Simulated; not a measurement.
# Formation energy of Au_Zn in ZnS

Au on a Zn site (Au_Zn) in ZnS (F4̄3m), in a supercell of 54 atoms, by r²SCAN. Formation energies are given with chemical potentials of the pure elements. For Zn that is the Zn-rich limit. Other conditions shift all charge states alike, by an amount that depends on the compounds of Au too. The solid line is the lowest formation energy, dotted lines continue each charge state, and the slope is the charge.

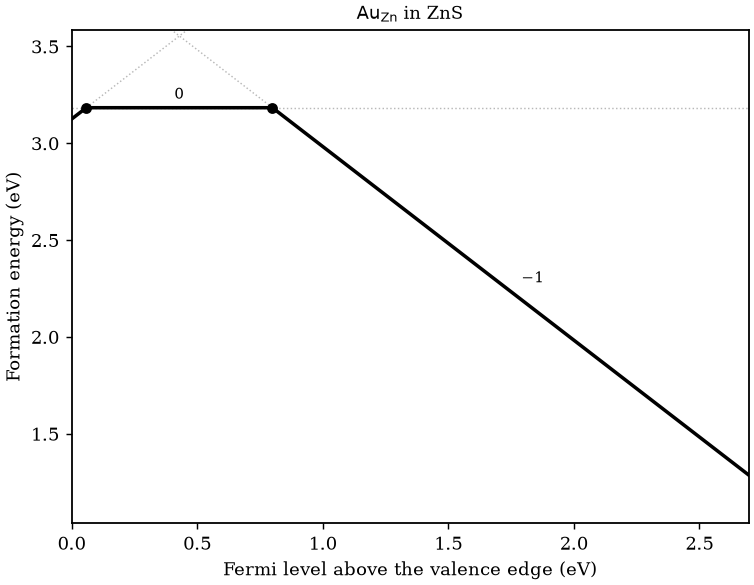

From the valence edge to the conduction edge the lowest charge state goes +1 → 0 → −1. The transition levels are ε(+1/0) = 0.06 eV and ε(0/−1) = 0.80 eV, counted from the valence edge. ε(+1/0) lies so close to a band edge that a cell of 54 atoms can't tell it from a shallow level.

Charge states from +1 to −1 were run. Charged states carry corrections for the periodic images and the potential's zero, of up to 0.30 eV. The gap is 2.70 eV in r²SCAN, as a rule still less than the measured one. Au is taken from the pure element. If one of its compounds is more stable under these conditions, the defect costs more, by the same amount in every charge state.

Unless a measurement is named, the values are calculated.

Measured cost of this study's runs, whether or not they are used above, all on 4 threads of Arm Neoverse V1, shared host:

| run | level | formula | atoms | charge | k-mesh | cutoff | runs | wall time |
| --- | --- | --- | --- | --- | --- | --- | --- | --- |
| relaxation of atoms | r2SCAN | Zn26AuS27 | 54 | -1 | 1×1×1 | 500 eV | 1 | 9.7 min |
| relaxation of atoms | r2SCAN, spin-polarised | Zn26AuS27 | 54 | 0 | 1×1×1 | 500 eV | 1 | 9.7 min |
| relaxation of atoms | r2SCAN | Zn26AuS27 | 54 | +1 | 1×1×1 | 500 eV | 1 | 6.3 min |
| relaxation of atoms | r2SCAN, spin-polarised | Zn26AuS27 | 54 | +1 | 1×1×1 | 500 eV | 1 | 9.3 min |
| relaxation of atoms and bands | r2SCAN | ZnS | 2 | 0 | 3×3×3 | 500 eV | 1 | 2.8 s |
| SCF, from a saved state | r2SCAN | Zn26AuS27 | 54 | -1 | 2×2×2 | 500 eV | 1 | 3.7 min |
| SCF, from a saved state | r2SCAN, spin-polarised | Zn26AuS27 | 54 | 0 | 2×2×2 | 500 eV | 3 | 8.8 to 11 min each |
| SCF and fields at the nuclei, from a saved state | r2SCAN, spin-polarised | Zn26AuS27 | 54 | 0 | 2×2×2 | 500 eV | 1 | 11 min |
| SCF, from a saved state | r2SCAN | Zn26AuS27 | 54 | +1 | 2×2×2 | 500 eV | 1 | 5 min |
| SCF and fields at the nuclei, from a saved state | r2SCAN, spin-polarised | Zn26AuS27 | 54 | +1 | 2×2×2 | 500 eV | 1 | 8.3 min |
| SCF and bands | r2SCAN | ZnS | 2 | 0 | 6×6×6 | 500 eV | 1 | 2.6 s |
| place-levels (post-processing) | r2SCAN | Zn26AuS27 | 54 | 0 | – | – | 1 | 0.47 s |

Each time is that of one step. Some steps read the files of earlier runs, which need not all be listed here.
